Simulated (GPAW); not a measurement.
# The F K edge of BiF₃ beside the emission into the same level

BiF₃, cubic, space group Fm3̄m (No. 225), a = 5.783 Å. Nearest to the absorbing atom are ten F at 2.50 to 2.89 Å and four Bi at 2.50 Å. GPAW gave the spectrum, with RPBE and dipole transitions into the empty bands. The core level stays filled, so the final states are those of the ground state. The lines are broadened by a Gaussian of 0.9 eV full width that widens to 3.5 eV at 25 eV.

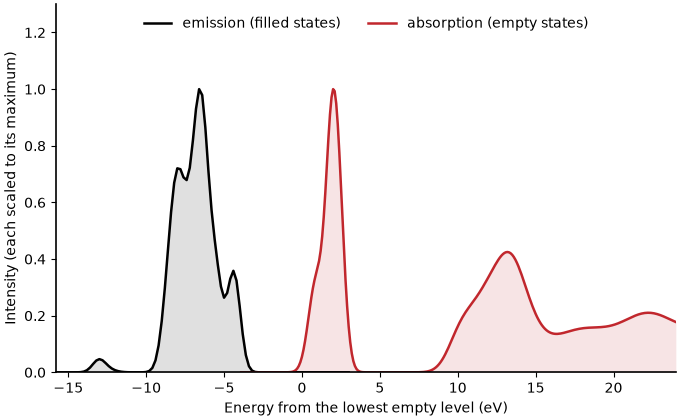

The emission is strongest 6.5 eV below the lowest empty level, the absorption 2.0 eV above it. Between them lies the band gap, 4.1 eV on the mesh used. Both parts show the p character at the F atom: emission that of the filled bands, absorption that of the empty ones. Such bands belong to the neighbours as well. This is one of two inequivalent F sites, and a measured spectrum would be the sum over all. The missing core hole would change the absorption, in the first few eV most of all.

Unless a measurement is named, the values are calculated.

Wall times of the underlying runs (GPAW, RPBE, BiF3, 4 atoms, k-mesh 7×7×7, cutoff 500 eV), all on 4 MPI ranks of Intel Xeon Platinum 8488C (Sapphire Rapids), shared host:

| run | spectrum's k-mesh | empty bands | wall time |
| --- | --- | --- | --- |
| SCF | – | – | 12 s |
| core-level spectrum | 7×7×7 | 32 | 34 s |
